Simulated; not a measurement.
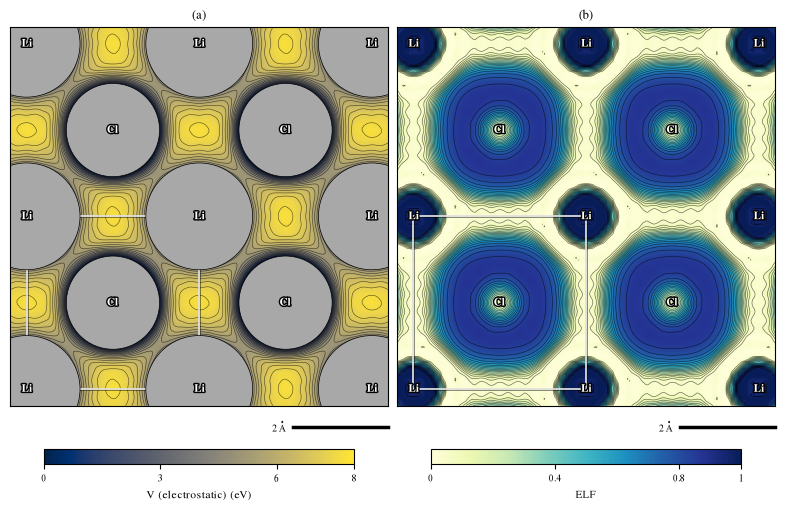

*LiCl. (a) electrostatic potential energy of an electron; (b) electron localisation function on the (001) plane of the conventional cell. Grey discs cover the atomic cores in the potential map.*

Space group I4/mmm; changed on purpose from its base cell (in-plane strain +0.005, out-of-plane length and atoms relaxed by PAW).

All numbers below come from an electronic-structure code, DFT, r2SCAN, PAW with the program's default frozen-core files, scalar-relativistic; relaxation of cell and atoms.

What does the map show?

The section cuts through Li and Cl sites. Li–Cl (2.57 Å): the ELF peaks at about 0.85 in the valence shell of Cl, 0.8 Å from its nucleus, and falls to about 0 next to Li; an ionic contact with no shared pair. The features right at Li lie inside the PAW spheres, where the map follows smoothed inner orbitals and isn't to be read closely. Outside the cores the potential energy rises away from the atoms and is highest about 1.8 Å from the nearest atoms; its zero is arbitrary.

Timing: the r2SCAN relaxation behind this (2 atoms in its input) took 3.5 s on one thread of Intel Xeon 6975P-C (Granite Rapids), with a peak memory of 0.46 GiB. The host was shared, and the program was a development build.
